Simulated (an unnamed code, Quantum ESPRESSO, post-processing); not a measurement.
# Tuning the work function of Ir(111), part 7 of 7

Wanted: work-function changes of Ir(111) along a row of adsorbates.

Quantum ESPRESSO 7.5; plane-wave DFT, LDA, GBRV ultrasoft pseudopotentials; geometry by the unnamed code with PAW datasets.

So far. Step 11 (Self-consistent run, Pd overlayer): The covered face stands at 5.43 eV against 5.90 eV when clean. Step 11 (Self-consistent run, Pd overlayer): Inside the slab this potential holds the local part of the pseudopotentials, which can be repulsive at the nuclei; only its value in the vacuum has a meaning of its own.

**12. Projected density of states, Pd overlayer**

File Pd.pdos.in:

```
&projwfc
  prefix = 'Pd.esm'
  outdir = './out'
  filpdos = 'Pd.pdos'
  Emin = -13.655
  Emax = -1.655
  DeltaE = 0.1
  ngauss = 0
  degauss = 0.01
/
```

Launch:

```bash
$ OMP_NUM_THREADS=1 mpirun -n 4 projwfc.x -in Pd.pdos.in > Pd.pdos.out
```

The log of the run:

```text
[banner, memory and clock lines left out]
Program PROJWFC v.7.5 starts

          URL

     ./out/Pd.esm.save/

     IMPORTANT: XC functional enforced from input :
     Exchange-correlation= PZ
                           (   1   1   0   0   0   0   0)
     Any further DFT definition will be discarded
     Please, verify this is what you really want

     negative rho (up, down):  1.626E+00 0.000E+00

     Gaussian broadening (read from input): ngauss,degauss=   0    0.010000

     Calling projwave ....
     one sub-group per band group will be used

     linear algebra parallelized on   4 procs

  Problem Sizes
  natomwfc =           72
  nx       =           36
  nbnd     =           55
  nkstot   =           19
  npwx     =         1331
  nkb      =          123

     Atomic states used for projection
     (read from pseudopotential files):

     state #   1: atom   1 (Ir ), wfc  1 (l=1 m= 1)
     state #   2: atom   1 (Ir ), wfc  1 (l=1 m= 2)
     state #   3: atom   1 (Ir ), wfc  1 (l=1 m= 3)
     state #   4: atom   1 (Ir ), wfc  2 (l=2 m= 1)
     state #   5: atom   1 (Ir ), wfc  2 (l=2 m= 2)
     state #   6: atom   1 (Ir ), wfc  2 (l=2 m= 3)
     state #   7: atom   1 (Ir ), wfc  2 (l=2 m= 4)
     state #   8: atom   1 (Ir ), wfc  2 (l=2 m= 5)
     state #   9: atom   1 (Ir ), wfc  3 (l=0 m= 1)
     state #  10: atom   1 (Ir ), wfc  4 (l=1 m= 1)
     state #  11: atom   1 (Ir ), wfc  4 (l=1 m= 2)
     state #  12: atom   1 (Ir ), wfc  4 (l=1 m= 3)
     state #  13: atom   2 (Ir ), wfc  1 (l=1 m= 1)
     state #  14: atom   2 (Ir ), wfc  1 (l=1 m= 2)
     state #  15: atom   2 (Ir ), wfc  1 (l=1 m= 3)
     state #  16: atom   2 (Ir ), wfc  2 (l=2 m= 1)
     state #  17: atom   2 (Ir ), wfc  2 (l=2 m= 2)
     state #  18: atom   2 (Ir ), wfc  2 (l=2 m= 3)
     state #  19: atom   2 (Ir ), wfc  2 (l=2 m= 4)
     state #  20: atom   2 (Ir ), wfc  2 (l=2 m= 5)
     state #  21: atom   2 (Ir ), wfc  3 (l=0 m= 1)
     state #  22: atom   2 (Ir ), wfc  4 (l=1 m= 1)
     state #  23: atom   2 (Ir ), wfc  4 (l=1 m= 2)
     state #  24: atom   2 (Ir ), wfc  4 (l=1 m= 3)
     state #  25: atom   3 (Ir ), wfc  1 (l=1 m= 1)
     state #  26: atom   3 (Ir ), wfc  1 (l=1 m= 2)
     state #  27: atom   3 (Ir ), wfc  1 (l=1 m= 3)
     state #  28: atom   3 (Ir ), wfc  2 (l=2 m= 1)
     state #  29: atom   3 (Ir ), wfc  2 (l=2 m= 2)
     state #  30: atom   3 (Ir ), wfc  2 (l=2 m= 3)
     state #  31: atom   3 (Ir ), wfc  2 (l=2 m= 4)
     state #  32: atom   3 (Ir ), wfc  2 (l=2 m= 5)
     state #  33: atom   3 (Ir ), wfc  3 (l=0 m= 1)
     state #  34: atom   3 (Ir ), wfc  4 (l=1 m= 1)
     state #  35: atom   3 (Ir ), wfc  4 (l=1 m= 2)
     state #  36: atom   3 (Ir ), wfc  4 (l=1 m= 3)
     state #  37: atom   4 (Ir ), wfc  1 (l=1 m= 1)
     state #  38: atom   4 (Ir ), wfc  1 (l=1 m= 2)
     state #  39: atom   4 (Ir ), wfc  1 (l=1 m= 3)
     state #  40: atom   4 (Ir ), wfc  2 (l=2 m= 1)
     state #  41: atom   4 (Ir ), wfc  2 (l=2 m= 2)
     state #  42: atom   4 (Ir ), wfc  2 (l=2 m= 3)
     state #  43: atom   4 (Ir ), wfc  2 (l=2 m= 4)
     state #  44: atom   4 (Ir ), wfc  2 (l=2 m= 5)
     state #  45: atom   4 (Ir ), wfc  3 (l=0 m= 1)
     state #  46: atom   4 (Ir ), wfc  4 (l=1 m= 1)
     state #  47: atom   4 (Ir ), wfc  4 (l=1 m= 2)
     state #  48: atom   4 (Ir ), wfc  4 (l=1 m= 3)
     state #  49: atom   5 (Ir ), wfc  1 (l=1 m= 1)
     state #  50: atom   5 (Ir ), wfc  1 (l=1 m= 2)
     state #  51: atom   5 (Ir ), wfc  1 (l=1 m= 3)
     state #  52: atom   5 (Ir ), wfc  2 (l=2 m= 1)
     state #  53: atom   5 (Ir ), wfc  2 (l=2 m= 2)
     state #  54: atom   5 (Ir ), wfc  2 (l=2 m= 3)
     state #  55: atom   5 (Ir ), wfc  2 (l=2 m= 4)
     state #  56: atom   5 (Ir ), wfc  2 (l=2 m= 5)
     state #  57: atom   5 (Ir ), wfc  3 (l=0 m= 1)
     state #  58: atom   5 (Ir ), wfc  4 (l=1 m= 1)
     state #  59: atom   5 (Ir ), wfc  4 (l=1 m= 2)
     state #  60: atom   5 (Ir ), wfc  4 (l=1 m= 3)
     state #  61: atom   6 (Pd ), wfc  1 (l=1 m= 1)
     state #  62: atom   6 (Pd ), wfc  1 (l=1 m= 2)
     state #  63: atom   6 (Pd ), wfc  1 (l=1 m= 3)
     state #  64: atom   6 (Pd ), wfc  2 (l=2 m= 1)
     state #  65: atom   6 (Pd ), wfc  2 (l=2 m= 2)
     state #  66: atom   6 (Pd ), wfc  2 (l=2 m= 3)
     state #  67: atom   6 (Pd ), wfc  2 (l=2 m= 4)
     state #  68: atom   6 (Pd ), wfc  2 (l=2 m= 5)
     state #  69: atom   6 (Pd ), wfc  3 (l=0 m= 1)
     state #  70: atom   6 (Pd ), wfc  4 (l=1 m= 1)
     state #  71: atom   6 (Pd ), wfc  4 (l=1 m= 2)
     state #  72: atom   6 (Pd ), wfc  4 (l=1 m= 3)

[... projections of each state ...]
Lowdin Charges:

     Atom #   1: total charge =  14.9974, s =  0.4276,
     Atom #   1: total charge =  14.9974, p =  6.9335, pz=  2.2206, px=  2.3565, py=  2.3565,
     Atom #   1: total charge =  14.9974, d =  7.6363, dz2=  1.5131, dxz=  1.5938, dyz=  1.5938, dx2-y2=  1.4678, dxy=  1.4678,
     Atom #   2: total charge =  14.9741, s =  0.3355,
     Atom #   2: total charge =  14.9741, p =  7.0328, pz=  2.3545, px=  2.3391, py=  2.3391,
     Atom #   2: total charge =  14.9741, d =  7.6058, dz2=  1.4721, dxz=  1.5498, dyz=  1.5498, dx2-y2=  1.5170, dxy=  1.5170,
     Atom #   3: total charge =  14.9920, s =  0.3365,
     Atom #   3: total charge =  14.9920, p =  7.0309, pz=  2.3411, px=  2.3449, py=  2.3449,
     Atom #   3: total charge =  14.9920, d =  7.6246, dz2=  1.4516, dxz=  1.5629, dyz=  1.5629, dx2-y2=  1.5236, dxy=  1.5236,
     Atom #   4: total charge =  14.9707, s =  0.3352,
     Atom #   4: total charge =  14.9707, p =  7.0285, pz=  2.3437, px=  2.3424, py=  2.3424,
     Atom #   4: total charge =  14.9707, d =  7.6070, dz2=  1.4626, dxz=  1.5510, dyz=  1.5510, dx2-y2=  1.5212, dxy=  1.5212,
     Atom #   5: total charge =  14.9728, s =  0.3451,
     Atom #   5: total charge =  14.9728, p =  7.0064, pz=  2.3300, px=  2.3382, py=  2.3382,
     Atom #   5: total charge =  14.9728, d =  7.6213, dz2=  1.4544, dxz=  1.5800, dyz=  1.5800, dx2-y2=  1.5034, dxy=  1.5034,
     Atom #   6: total charge =  16.0244, s =  0.3215,
     Atom #   6: total charge =  16.0244, p =  6.7177, pz=  2.1638, px=  2.2769, py=  2.2769,
     Atom #   6: total charge =  16.0244, d =  8.9852, dz2=  1.8149, dxz=  1.8386, dyz=  1.8386, dx2-y2=  1.7466, dxy=  1.7466,
     Spilling Parameter:   0.0008

Note: The following floating-point exceptions are signalling: IEEE_DIVIDE_BY_ZERO IEEE_UNDERFLOW_FLAG
Note: The following floating-point exceptions are signalling: IEEE_DIVIDE_BY_ZERO IEEE_UNDERFLOW_FLAG
Note: The following floating-point exceptions are signalling: IEEE_DIVIDE_BY_ZERO IEEE_UNDERFLOW_FLAG
Note: The following floating-point exceptions are signalling: IEEE_DIVIDE_BY_ZERO IEEE_UNDERFLOW_FLAG
```

Read from the output:

```
spilling of the projection : 8.00e-4
```

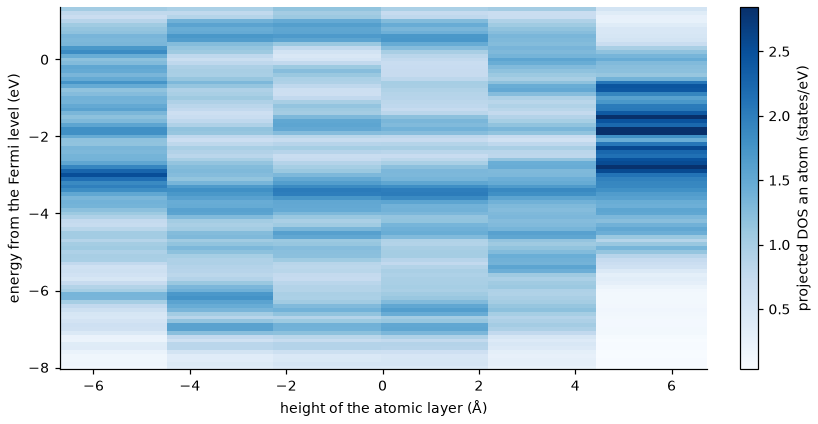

Projected DOS an atom over height of the atomic layer and energy from the Fermi level. Columns are the atomic layers from the bottom up.

The atomic orbitals miss 0.1 % of the occupied states; for empty states the projections can miss much more.

**13. The series side by side**

Against the clean face, with Pauling's electronegativity for orientation:

| overlayer | electronegativity | height over the top plane (Å) | change of work function (eV) | step from the unnamed code's dipole (eV) |
| --- | --- | --- | --- | --- |
| Ag | 1.93 | 2.48 | -0.61 | -0.66 |
| Pd | 2.2 | 2.30 | -0.46 | -0.52 |

All levels:

| level | covered face (eV) | bare face (eV) | unnamed code, covered face (eV) | dipole by the unnamed code (e Å) |
| --- | --- | --- | --- | --- |
| clean | 5.896 | 5.882 | 5.526 | -1.32e-4 |
| Ag | 5.286 | 5.888 | 4.876 | 0.02312 |
| Au | - | - | 5.344 | 0.006333 |
| Pd | 5.431 | 5.879 | 4.994 | 0.01826 |

**14. By hand**

Under Ag the faces differ by -0.60 eV. By the Helmholtz relation p = −Δφ A/180.95 = +0.0212 e Å a cell, or +0.10 D; the unnamed code's dipole is +0.0231 e Å.

**15. Outcome**

- work function of the clean face: 5.90 eV
- change under Ag: -0.61 eV
- change under Pd: -0.46 eV

In words: On a clean face of 5.90 eV the changes run from -0.61 eV (Ag) to -0.46 eV (Pd) (LDA, GBRV ultrasoft). Of 4 overlayers planned, 2 are shown; the others were not run or did not converge. The bare face moves by 0.01 eV over the row; it should not move at all, so the changes above are uncertain by about as much. Full 1×1 monolayers on one site are model structures; at this coverage neighbours depolarise each other, and real layers may take other sites or reconstruct. The upper layers were relaxed under PBE at the tabulated lattice constant. Spin-orbit coupling is left out; depending on the atoms that carry the levels of interest, it can split and shift them by tenths of an eV to an eV or more.

Comparison with the measured values:

```
                             quantity  measured  LDA, GBRV ultrasoft, clean
work function (clean (111) face) (eV)      5.78             5.90 (+0.12 eV)
```

Measured values from arxiv:1902.07811 (2019).

How well it matches: The work function is off by +0.12 eV: good agreement. The grades are ours: good and fair within 3 and 7 % for the work function. Other measurements of the same face can differ from the value quoted by 0.1 to 0.2 eV.

[Logs are printed without paths, hosts, clocks, repeated set-up lines and the standing remarks that a program may print on its own settings, such as how far it seeks lower states.]

[Hosts, paths, dates, database ids (printed as entryN), source tags and the programs' standing remarks are cut or masked in the printed files.]

[Maps of the electrostatic potential energy from the unnamed code leave out the sawtooth potential of an applied field or a dipole correction, so their vacuum need not be flat; planar profiles and work functions include it.]
